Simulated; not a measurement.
**KNaICl: a line through a two-coordinate scan**

Aim: follow the energy of KNaICl (P4/mmm, No. 123; 4 atoms in the cell) along one coordinate, amplitude of mode 1 (98i cm⁻¹), with the other held at amplitude of mode 5 (37 cm⁻¹) = −0.205 Å.

Computed with an electronic-structure code (DFT PBEsol, scalar-relativistic, plane waves, PAW, unless a step's input says otherwise).

4 further runs of the same task are left out: 4 set aside as unsound or not needed.

## Step 1: Starting point

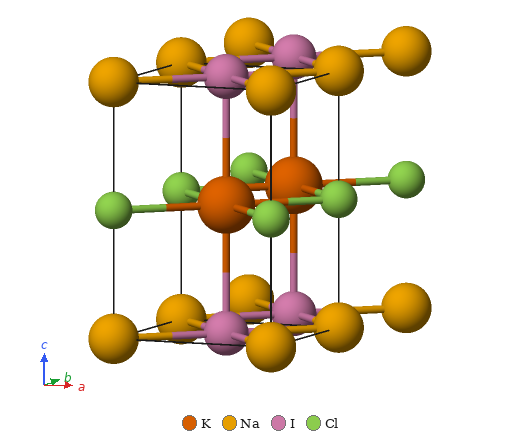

The starting structure, seen slightly off an axis (potassium orange, sodium amber, iodine pink, chlorine green). 1×2×1 cells are drawn. Atoms on the faces are drawn again on the opposite ones.

Structure file:

```
K Na I Cl
1.0
     4.42610    0.00000    0.00000
     0.00000    4.42610    0.00000
     0.00000    0.00000    6.68483
K Na I Cl
1 1 1 1
Direct
  0.50000 0.50000 0.50000
  0.00000 0.00000 0.00000
  0.50000 0.50000 0.00000
  0.00000 0.00000 0.50000
```

It goes back to an entry of the Materials Project, which need not be the stable form.

This cell was relaxed beforehand with the same method: volume 32.74 Å³/atom, gap on the mesh 4.03 eV.

## Step 2: The scan

The energy is mapped over two normal modes frozen in (zone-centre modes of the cell shown).

- amplitude of mode 1 (98i cm⁻¹), largest displacement: 11 values from −0.70 to 0.70 Å
- amplitude of mode 5 (37 cm⁻¹), largest displacement: 11 values from −0.513 to 0.513 Å

Nothing else is relaxed (the cell and all other modes fixed). Energies count from the relaxed high-symmetry cell. Points are written as (first, second).

The modes come from a phonon run on the reference cell, made beforehand.

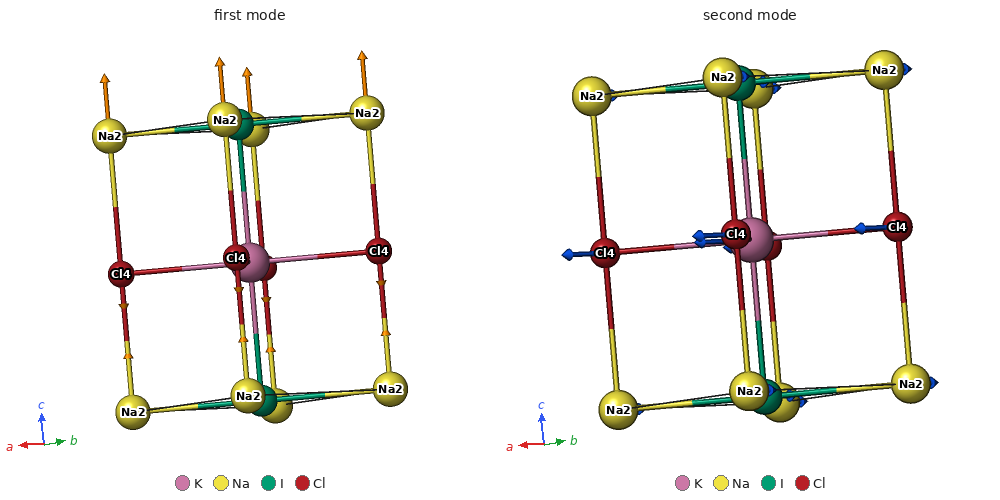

The reference structure; its two panels give the patterns of the first and the second mode as arrows.

Displacement patterns for an amplitude of 1 (Å):

```tsv
atom	x1	y1	z1	x2	y2	z2
K1	0.000	0.000	0.003	1.000	0.000	0.000
Na2	0.000	0.000	1.000	-0.314	0.000	0.000
I3	0.000	0.000	-0.025	-0.476	0.000	0.000
Cl4	0.000	0.000	-0.562	0.805	0.000	0.000
```

## Step 3: The run at (−0.70 Å, −0.205 Å)

input.yaml

```yaml
crystal:
  lattice:
    - [4.4261020103, 0.0, 0.0]
    - [0.0, 4.4261020103, 0.0]
    - [0.0, 0.0, 6.6848318089]
  atoms:
    - { symbol: K, position: [0.4536386646, 0.5, 0.4996922723] }
    - { symbol: Na, position: [0.0145469849, 0.0, -0.1047146765] }
    - { symbol: I, position: [0.5220794492, 0.5, 0.0026247333] }
    - { symbol: Cl, position: [-0.0373416989, 0.0, 0.5588521154] }
basis:
  ecutwfc: 520.0
kpoints:
  mp_grid: { grid: [4, 4, 2] }
hamiltonian:
  xc: pbesol
scf:
  occupations: { method: gaussian, width: 0.05 }
output:
  forces: true
  stress: true
  eigenvalues: true
```

Run with:

```bash
$ dft run input.yaml --threads 1 --pin off --max-ram 2048MiB --backend cpu --events-out ev --progress --plain --runs-dir out
```

Output:

```text
Warning: RAYON_NUM_THREADS=1 ignored (pool sized by the plan → 1); use --threads N
Engine: dft, x86_64-unknown-linux-gnu
Pseudopotentials: kind: paw
Pseudopotential: K, paw, valence charge 9, recommended cutoff 420 eV (normal), K.paw
Pseudopotential: Na, paw, valence charge 9, recommended cutoff 420 eV (normal), Na.paw
Pseudopotential: I, paw, valence charge 17, recommended cutoff 420 eV (normal), I.paw
Pseudopotential: Cl, paw, valence charge 7, recommended cutoff 420 eV (normal), Cl.paw
Functional definition: PBEsol
  exchange = pbesol_x
  correlation = pbesol_c
Crystal: 4 atoms, lattice volume = 130.958 Å³
Basis set: ecut = 520 eV, 3485 PW (Γ), exchange–correlation on 72×72×100 points (8 copies of the dense FFT grid, shifted against one another)
Bands: 26, of which v1, the nominal top of the filled ones, is band 21 counted from 1 (20 counted from 0)
Symmetry: 2 space group operations
Space group: Pm (ITA 6), of the structure as read, at distance tolerance 5.1e-5 Å
k-points: 18 of 32 (time reversal used)
Non-local potential: K, projectors of the file, l = 0: 3, l = 1: 2, l = 2: 2
Non-local potential: Na, projectors of the file, l = 0: 3, l = 1: 2, l = 2: 1
Non-local potential: I, projectors of the file, l = 0: 2, l = 1: 2, l = 2: 2, l = 3: 2
Non-local potential: Cl, projectors of the file, l = 0: 2, l = 1: 2, l = 2: 2
PAW form: soft (Blöchl's): semilocal exchange-correlation on the pseudo side does not see the compensation charge
PAW frozen core: K, regenerated for the run's functional, and the local potential with it (the file was generated under x = pbe(κ = 0.804, μ = 0.2195149727645171), c = pbe(β = 0.06672455060314922))
PAW frozen core: Na, regenerated for the run's functional, and the local potential with it (the file was generated under x = pbe(κ = 0.804, μ = 0.2195149727645171), c = pbe(β = 0.06672455060314922))
PAW frozen core: I, regenerated for the run's functional, and the local potential with it (the file was generated under x = pbe(κ = 0.804, μ = 0.2195149727645171), c = pbe(β = 0.06672455060314922))
PAW frozen core: Cl, regenerated for the run's functional, and the local potential with it (the file was generated under x = pbe(κ = 0.804, μ = 0.2195149727645171), c = pbe(β = 0.06672455060314922))
PAW one-centre angular grid: K, 110 points (default); XC on 64 Gauss nodes
PAW one-centre angular grid: Na, 110 points (default); XC on 64 Gauss nodes
PAW one-centre angular grid: I, 590 points (default); XC on 64 Gauss nodes
PAW one-centre angular grid: Cl, 110 points (default); XC on 64 Gauss nodes
Initial density: superposition of atomic densities (neutral atoms: chi_scale 0, normalization atom), corrected by the library's trained network
Initial wavefunctions: pseudopotential atomic-orbital guess
Functional: x = pbesol(κ = 0.804, μ = 0.12345679012345678), c = pbesol(β = 0.046)
SCF iter   1: F=—  HF=-11491.000490 eV  |F-HF|=—  |Δ(HF+E_count)|=         —  Δρ=2.65e-3  dr2=8.76e-3  ethr=1.77e-3  ⟨swp⟩=8.9  Hψ=2487  notcnv=0
preconditioner: auto → Resta (q_TF=auto, 2.257 Å⁻¹)  ε∞=2.5  [insulator: Δε(μ)=3.895 eV  Ē_g=12.636 eV  σ=0.050 eV  W_gap=1.00  n_scr=28 (ndim 8)  ℏωp=15.2 eV  f_vac=0.145  D(μ)=0.00/eV (n_scr^D=0)  ε∞_Penn≈2.5]
SCF iter   2: F=—  HF=-11490.996197 eV  |F-HF|=—  |Δ(HF+E_count)|=   4.29e-3  Δρ=1.07e-3  dr2=1.24e-3  ethr=2.09e-5  ⟨swp⟩=2.0  Hψ=888  notcnv=0  defer=4
SCF iter   3: F=—  HF=-11490.996166 eV  |F-HF|=—  |Δ(HF+E_count)|=   3.07e-5  Δρ=2.85e-4  dr2=8.40e-5  ethr=2.95e-6  ⟨swp⟩=2.0  Hψ=816  notcnv=0
automatic band count: iteration 3 solves 25 bands in place of 26: the levels show a gap, and the empty bands left out lie too high to hold charge; the band table lists the bands solved (type scf.n_extra_bands for more)
SCF iter   4: F=—  HF=-11490.996167 eV  |F-HF|=—  |Δ(HF+E_count)|=   8.59e-7  Δρ=9.77e-5  dr2=1.48e-5  ethr=2.00e-7  ⟨swp⟩=2.0  Hψ=795  notcnv=0
SCF iter   5: F=—  HF=-11490.996185 eV  |F-HF|=—  |Δ(HF+E_count)|=   1.74e-5  Δρ=1.90e-5  dr2=6.62e-7  ethr=3.52e-8  ⟨swp⟩=2.0  Hψ=598  notcnv=0
SCF iter   6: F=-11490.996186 eV  HF=-11490.996186 eV  |F-HF|=1.53e-8  |Δ(HF+E_count)|=   1.28e-6  Δρ=4.95e-6  dr2=4.29e-8  ethr=2.38e-10  ⟨swp⟩=8.1  Hψ=2289  notcnv=0
SCF 1 converged in 6 iterations: F = -11490.996186 eV  dr2 = 4.29e-8
SCF converged after 6 iterations
Free energy (F): -11490.996186 eV
Harris-Foulkes:  -11490.996186 eV  (|F-HF|=1.53e-8)
Internal energy: -11490.996186 eV  (E = F + TS)
E sigma→0 (E₀):  -11490.996186 eV
Fermi energy:    4.191121 eV
--- Per-component energies (eV) ---
  E_band       = -752.236411
  E_kinetic    = 727.651397
  E_local      = -4540.283984  (includes V_loc(G=0)·N_el)
  E_nonlocal   = 70.700867
  E_hartree    = 1969.419919
  E_xc         = -406.299816
  E_vxc        = -464.830865  (∫ρ·V_xc dr)
  E_paw        = -6394.642440  (= ΣΔE_a)
  E_vpaw       = -484.308233  (= ΣTr[D̂ρ^β])
  E_aug_tail   = -0.000037  (compensation charges beyond the density's cutoff)
  E_ewald      = -2918.195245
  E_core_change = 0.653153  (= ΣΔE_core)
  E_smearing   = -0.000000  (= −TS)
  E_closure    = -0.000000  (closes the sum)
  Σ components = -11490.996186   (vs F -11490.996186, Δ=0.00e0)
--- Forces (eV/Å), atoms counted from 1 ---
  atom   1  K      0.04610726     0.00000000    -0.04294944
  atom   2  Na     0.15911359     0.00000000     1.88623509
  atom   3  I     -0.05900216     0.00000000     0.00910865
  atom   4  Cl    -0.14620986     0.00000000    -1.85237551
  max |Σ_I F_I| component: 1.88e-5 eV/Å
--- Stress (GPa, compression-positive) ---
       -0.114095       0.000000       0.149127
        0.000000      -0.042084       0.000000
        0.149127       0.000000       6.347751
  P = ⅓ Tr σ = 2.0639 GPa (20.639 kbar)
--- Band table (eV; the first three rows and the last of 18) ---
  k-point 0: bands = ["-47.4491", "-40.6225", "-40.6193", "-40.6140", "-40.6119", "-40.6116", "-25.8396", "-19.5949", "-19.5355", "-19.5351", "-10.8858", "-9.4705", "-9.3957", "-9.3942", "-8.5242", "0.3716", "0.9855", "0.9888", "1.7712", "2.1342", "2.1479", "6.1330", "7.8275", "8.1427", "9.7657"]
  k-point 1: bands = ["-47.4491", "-40.6225", "-40.6193", "-40.6140", "-40.6119", "-40.6116", "-25.8395", "-19.5950", "-19.5355", "-19.5351", "-10.8839", "-9.5963", "-9.3954", "-9.3928", "-8.3468", "0.5386", "0.9764", "1.0048", "1.1377", "2.0982", "2.0996", "7.0865", "7.9778", "8.1851", "8.9028"]
  k-point 2: bands = ["-47.4491", "-40.6226", "-40.6192", "-40.6139", "-40.6119", "-40.6116", "-25.8376", "-19.5947", "-19.5377", "-19.5348", "-10.9521", "-9.4751", "-9.3854", "-9.3047", "-8.4551", "0.4666", "0.5992", "0.9114", "1.2916", "1.7525", "2.1837", "7.1688", "8.3861", "8.8132", "9.1739"]
  k-point 17: bands = ["-47.4491", "-40.6226", "-40.6189", "-40.6139", "-40.6119", "-40.6117", "-25.8321", "-19.5942", "-19.5387", "-19.5383", "-10.8176", "-9.5612", "-9.4695", "-9.4690", "-8.1142", "0.5096", "0.5114", "0.6833", "1.0122", "1.0663", "1.5412", "7.5642", "9.2202", "9.3062", "9.4093"]
```

Wall time 13 s (1 thread of Intel Xeon Platinum 8259CL at 2.50GHz (Skylake/Cascade Lake), shared host); peak memory 0.44 GiB.

Energy on the map's scale: 247 meV.

## Step 4: The run at (−0.56 Å, −0.205 Å)

input.yaml

```yaml
crystal:
  lattice:
    - [4.4261020103, 0.0, 0.0]
    - [0.0, 4.4261020103, 0.0]
    - [0.0, 0.0, 6.6848318089]
  atoms:
    - { symbol: K, position: [0.4536386646, 0.5, 0.4997538178] }
    - { symbol: Na, position: [0.0145469849, 0.0, -0.0837717412] }
    - { symbol: I, position: [0.5220794492, 0.5, 0.0020997867] }
    - { symbol: Cl, position: [-0.0373416989, 0.0, 0.5470816923] }
basis:
  ecutwfc: 520.0
kpoints:
  mp_grid: { grid: [4, 4, 2] }
hamiltonian:
  xc: pbesol
scf:
  occupations: { method: gaussian, width: 0.05 }
output:
  forces: true
  stress: true
  eigenvalues: true
```

Run with:

```bash
$ dft run input.yaml --threads 1 --pin off --max-ram 2048MiB --backend cpu --events-out ev --progress --plain --runs-dir out
```

Output:

```text
[... 40 lines left out ...]
SCF 1 converged in 6 iterations: F = -11491.238107 eV  dr2 = 2.37e-8
SCF converged after 6 iterations
Free energy (F): -11491.238107 eV
Harris-Foulkes:  -11491.238107 eV  (|F-HF|=3.16e-8)
Internal energy: -11491.238107 eV  (E = F + TS)
E sigma→0 (E₀):  -11491.238107 eV
Fermi energy:    4.116721 eV
--- Per-component energies (eV) ---
  E_band       = -753.040781
  E_kinetic    = 726.622197
  E_local      = -4499.496777  (includes V_loc(G=0)·N_el)
  E_nonlocal   = 70.398216
  E_hartree    = 1949.123397
  E_xc         = -405.933336
  E_vxc        = -464.343724  (∫ρ·V_xc dr)
  E_paw        = -6394.661594  (= ΣΔE_a)
  E_vpaw       = -484.463732  (= ΣTr[D̂ρ^β])
  E_aug_tail   = -0.000032  (compensation charges beyond the density's cutoff)
  E_ewald      = -2937.943331
  E_core_change = 0.653153  (= ΣΔE_core)
  E_smearing   = -0.000000  (= −TS)
  E_closure    = -0.000000  (closes the sum)
  Σ components = -11491.238107   (vs F -11491.238107, Δ=0.00e0)
--- Forces (eV/Å), atoms counted from 1 ---
  atom   1  K      0.04429373     0.00000000    -0.02726290
  atom   2  Na     0.03522966     0.00000000     0.53300320
  atom   3  I     -0.06041735     0.00000000     0.02854051
  atom   4  Cl    -0.01911368     0.00000000    -0.53415742
  max |Σ_I F_I| component: 1.23e-4 eV/Å
--- Stress (GPa, compression-positive) ---
       -0.101735       0.000000      -0.149861
        0.000000      -0.001997       0.000000
       -0.149861       0.000000       2.816046
  P = ⅓ Tr σ = 0.9041 GPa (9.041 kbar)
--- Band table (eV; the first three rows and the last of 18) ---
  k-point 0: bands = ["-47.6105", "-40.7031", "-40.6993", "-40.6890", "-40.6876", "-40.6875", "-25.7497", "-19.7055", "-19.6995", "-19.6971", "-10.7446", "-9.3944", "-9.3032", "-9.3023", "-8.6091", "0.4339", "1.1436", "1.1451", "1.7823", "2.0436", "2.0576", "6.0864", "7.8572", "8.1543", "9.7029"]
  k-point 1: bands = ["-47.6105", "-40.7031", "-40.6993", "-40.6890", "-40.6876", "-40.6875", "-25.7497", "-19.7056", "-19.6995", "-19.6971", "-10.7420", "-9.5445", "-9.3029", "-9.3004", "-8.4083", "0.6382", "1.0510", "1.1699", "1.1937", "1.9985", "2.0009", "7.0311", "8.0404", "8.2730", "8.7932"]
  k-point 2: bands = ["-47.6105", "-40.7031", "-40.6992", "-40.6890", "-40.6876", "-40.6876", "-25.7477", "-19.7053", "-19.7018", "-19.6968", "-10.8194", "-9.3959", "-9.2933", "-9.2044", "-8.5384", "0.5439", "0.7455", "1.0603", "1.2024", "1.7338", "2.0863", "7.1205", "8.4522", "8.8387", "9.1753"]
  k-point 17: bands = ["-47.6104", "-40.7032", "-40.6989", "-40.6890", "-40.6876", "-40.6875", "-25.7422", "-19.7060", "-19.7028", "-19.6993", "-10.6790", "-9.4974", "-9.3775", "-9.3775", "-8.1816", "0.6044", "0.6179", "0.7952", "0.9676", "1.0379", "1.5049", "7.4969", "9.1659", "9.2491", "9.4140"]
```

It took 9.2 s on 1 thread of Intel Xeon Platinum 8259CL at 2.50GHz (Skylake/Cascade Lake), shared host; peak memory 0.46 GiB.

That is 4.8 meV from the zero.

## Step 5: The run at (−0.42 Å, −0.205 Å)

input.yaml

```yaml
crystal:
  lattice:
    - [4.4261020103, 0.0, 0.0]
    - [0.0, 4.4261020103, 0.0]
    - [0.0, 0.0, 6.6848318089]
  atoms:
    - { symbol: K, position: [0.4536386646, 0.5, 0.4998153634] }
    - { symbol: Na, position: [0.0145469849, 0.0, -0.0628288059] }
    - { symbol: I, position: [0.5220794492, 0.5, 0.00157484] }
    - { symbol: Cl, position: [-0.0373416989, 0.0, 0.5353112692] }
basis:
  ecutwfc: 520.0
kpoints:
  mp_grid: { grid: [4, 4, 2] }
hamiltonian:
  xc: pbesol
scf:
  occupations: { method: gaussian, width: 0.05 }
output:
  forces: true
  stress: true
  eigenvalues: true
```

Run with:

```bash
$ dft run input.yaml --threads 1 --pin off --max-ram 2048MiB --backend cpu --events-out ev --progress --plain --runs-dir out
```

Output:

```text
Warning: RAYON_NUM_THREADS=1 ignored (pool sized by the plan → 1); use --threads N
Engine: dft, x86_64-unknown-linux-gnu
Pseudopotentials: kind: paw
Pseudopotential: K, paw, valence charge 9, recommended cutoff 420 eV (normal), K.paw
Pseudopotential: Na, paw, valence charge 9, recommended cutoff 420 eV (normal), Na.paw
Pseudopotential: I, paw, valence charge 17, recommended cutoff 420 eV (normal), I.paw
Pseudopotential: Cl, paw, valence charge 7, recommended cutoff 420 eV (normal), Cl.paw
Functional definition: PBEsol
  exchange = pbesol_x
  correlation = pbesol_c
Crystal: 4 atoms, lattice volume = 130.958 Å³
Basis set: ecut = 520 eV, 3485 PW (Γ), exchange–correlation on 72×72×100 points (8 copies of the dense FFT grid, shifted against one another)
Bands: 26, of which v1, the nominal top of the filled ones, is band 21 counted from 1 (20 counted from 0)
Symmetry: 2 space group operations
Space group: Pm (ITA 6), of the structure as read, at distance tolerance 5.1e-5 Å
k-points: 18 of 32 (time reversal used)
Non-local potential: K, projectors of the file, l = 0: 3, l = 1: 2, l = 2: 2
Non-local potential: Na, projectors of the file, l = 0: 3, l = 1: 2, l = 2: 1
Non-local potential: I, projectors of the file, l = 0: 2, l = 1: 2, l = 2: 2, l = 3: 2
Non-local potential: Cl, projectors of the file, l = 0: 2, l = 1: 2, l = 2: 2
PAW form: soft (Blöchl's): semilocal exchange-correlation on the pseudo side does not see the compensation charge
PAW frozen core: K, regenerated for the run's functional, and the local potential with it (the file was generated under x = pbe(κ = 0.804, μ = 0.2195149727645171), c = pbe(β = 0.06672455060314922))
PAW frozen core: Na, regenerated for the run's functional, and the local potential with it (the file was generated under x = pbe(κ = 0.804, μ = 0.2195149727645171), c = pbe(β = 0.06672455060314922))
PAW frozen core: I, regenerated for the run's functional, and the local potential with it (the file was generated under x = pbe(κ = 0.804, μ = 0.2195149727645171), c = pbe(β = 0.06672455060314922))
PAW frozen core: Cl, regenerated for the run's functional, and the local potential with it (the file was generated under x = pbe(κ = 0.804, μ = 0.2195149727645171), c = pbe(β = 0.06672455060314922))
PAW one-centre angular grid: K, 110 points (default); XC on 64 Gauss nodes
PAW one-centre angular grid: Na, 110 points (default); XC on 64 Gauss nodes
PAW one-centre angular grid: I, 590 points (default); XC on 64 Gauss nodes
PAW one-centre angular grid: Cl, 110 points (default); XC on 64 Gauss nodes
Initial density: superposition of atomic densities (neutral atoms: chi_scale 0, normalization atom), corrected by the library's trained network
Initial wavefunctions: pseudopotential atomic-orbital guess
Functional: x = pbesol(κ = 0.804, μ = 0.12345679012345678), c = pbesol(β = 0.046)
SCF iter   1: F=—  HF=-11491.292987 eV  |F-HF|=—  |Δ(HF+E_count)|=         —  Δρ=2.68e-3  dr2=9.89e-3  ethr=1.77e-3  ⟨swp⟩=9.6  Hψ=2529  notcnv=0
preconditioner: auto → Resta (q_TF=auto, 2.257 Å⁻¹)  ε∞=2.5  [insulator: Δε(μ)=3.991 eV  Ē_g=12.532 eV  σ=0.050 eV  W_gap=1.00  n_scr=28 (ndim 8)  ℏωp=15.2 eV  f_vac=0.126  D(μ)=0.00/eV (n_scr^D=0)  ε∞_Penn≈2.5]
SCF iter   2: F=—  HF=-11491.288219 eV  |F-HF|=—  |Δ(HF+E_count)|=   4.77e-3  Δρ=1.14e-3  dr2=1.76e-3  ethr=2.35e-5  ⟨swp⟩=2.1  Hψ=912  notcnv=0  defer=3
SCF iter   3: F=—  HF=-11491.287966 eV  |F-HF|=—  |Δ(HF+E_count)|=   2.53e-4  Δρ=3.06e-4  dr2=9.40e-5  ethr=4.19e-6  ⟨swp⟩=2.0  Hψ=810  notcnv=0
automatic band count: iteration 3 solves 25 bands in place of 26: the levels show a gap, and the empty bands left out lie too high to hold charge; the band table lists the bands solved (type scf.n_extra_bands for more)
SCF iter   4: F=—  HF=-11491.287936 eV  |F-HF|=—  |Δ(HF+E_count)|=   3.00e-5  Δρ=1.17e-4  dr2=1.92e-5  ethr=2.24e-7  ⟨swp⟩=2.0  Hψ=810  notcnv=0
SCF iter   5: F=—  HF=-11491.287952 eV  |F-HF|=—  |Δ(HF+E_count)|=   1.59e-5  Δρ=5.85e-5  dr2=4.82e-6  ethr=4.58e-8  ⟨swp⟩=2.0  Hψ=520  notcnv=0
SCF iter   6: F=—  HF=-11491.287956 eV  |F-HF|=—  |Δ(HF+E_count)|=   3.64e-6  Δρ=1.52e-5  dr2=4.14e-7  ethr=1.15e-8  ⟨swp⟩=2.0  Hψ=562  notcnv=0
SCF iter   7: F=-11491.287956 eV  HF=-11491.287956 eV  |F-HF|=2.20e-9  |Δ(HF+E_count)|=   2.54e-7  Δρ=2.77e-6  dr2=1.24e-8  ethr=2.38e-10  ⟨swp⟩=7.4  Hψ=2180  notcnv=0
SCF 1 converged in 7 iterations: F = -11491.287956 eV  dr2 = 1.24e-8
SCF converged after 7 iterations
Free energy (F): -11491.287956 eV
Harris-Foulkes:  -11491.287956 eV  (|F-HF|=2.20e-9)
Internal energy: -11491.287956 eV  (E = F + TS)
E sigma→0 (E₀):  -11491.287956 eV
Fermi energy:    4.044198 eV
--- Per-component energies (eV) ---
  E_band       = -753.946344
  E_kinetic    = 726.058389
  E_local      = -4470.686804  (includes V_loc(G=0)·N_el)
  E_nonlocal   = 70.262254
  E_hartree    = 1934.500569
  E_xc         = -405.711627
  E_vxc        = -464.047878  (∫ρ·V_xc dr)
  E_paw        = -6394.670887  (= ΣΔE_a)
  E_vpaw       = -484.539089  (= ΣTr[D̂ρ^β])
  E_aug_tail   = -0.000026  (compensation charges beyond the density's cutoff)
  E_ewald      = -2951.692976
  E_core_change = 0.653153  (= ΣΔE_core)
  E_smearing   = -0.000000  (= −TS)
  E_closure    = -0.000000  (closes the sum)
  Σ components = -11491.287956   (vs F -11491.287956, Δ=0.00e0)
--- Forces (eV/Å), atoms counted from 1 ---
  atom   1  K      0.04323399     0.00000000    -0.01614257
  atom   2  Na    -0.00243857     0.00000000     0.00681866
  atom   3  I     -0.06178475     0.00000000     0.03467040
  atom   4  Cl     0.02099656     0.00000000    -0.02539560
  max |Σ_I F_I| component: 4.91e-5 eV/Å
--- Stress (GPa, compression-positive) ---
       -0.074358       0.000000      -0.219528
        0.000000       0.030757       0.000000
       -0.219528       0.000000       1.131232
  P = ⅓ Tr σ = 0.3625 GPa (3.625 kbar)
--- Band table (eV; the first three rows and the last of 18) ---
  k-point 0: bands = ["-47.7761", "-40.7740", "-40.7699", "-40.7556", "-40.7545", "-40.7540", "-25.6732", "-19.8636", "-19.8631", "-19.8520", "-10.6118", "-9.3299", "-9.2241", "-9.2239", "-8.6834", "0.5068", "1.2697", "1.2709", "1.8075", "1.9683", "1.9826", "6.0308", "7.8723", "8.1704", "9.6559"]
  k-point 1: bands = ["-47.7761", "-40.7740", "-40.7699", "-40.7556", "-40.7545", "-40.7540", "-25.6731", "-19.8636", "-19.8631", "-19.8520", "-10.6084", "-9.5063", "-9.2238", "-9.2215", "-8.4573", "0.7557", "1.0390", "1.3073", "1.3146", "1.9103", "1.9138", "6.9789", "8.0847", "8.3466", "8.6972"]
  k-point 2: bands = ["-47.7761", "-40.7741", "-40.7698", "-40.7556", "-40.7545", "-40.7540", "-25.6711", "-19.8654", "-19.8632", "-19.8518", "-10.6949", "-9.3287", "-9.2147", "-9.1178", "-8.6113", "0.6353", "0.8505", "1.1125", "1.2091", "1.7283", "2.0021", "7.0650", "8.5025", "8.8511", "9.1747"]
  k-point 17: bands = ["-47.7760", "-40.7741", "-40.7695", "-40.7556", "-40.7546", "-40.7539", "-25.6656", "-19.8665", "-19.8664", "-19.8518", "-10.5487", "-9.4466", "-9.2992", "-9.2989", "-8.2379", "0.6217", "0.6417", "0.9304", "0.9891", "1.0698", "1.4738", "7.4390", "9.1183", "9.1965", "9.4225"]
```

Run time: 13 s. Hardware: 1 thread of Intel Xeon Platinum 8259CL at 2.50GHz (Skylake/Cascade Lake), shared host; peak memory 0.45 GiB.

Energy on the map's scale: −45 meV.

(Part 1 of 2 ends here.)
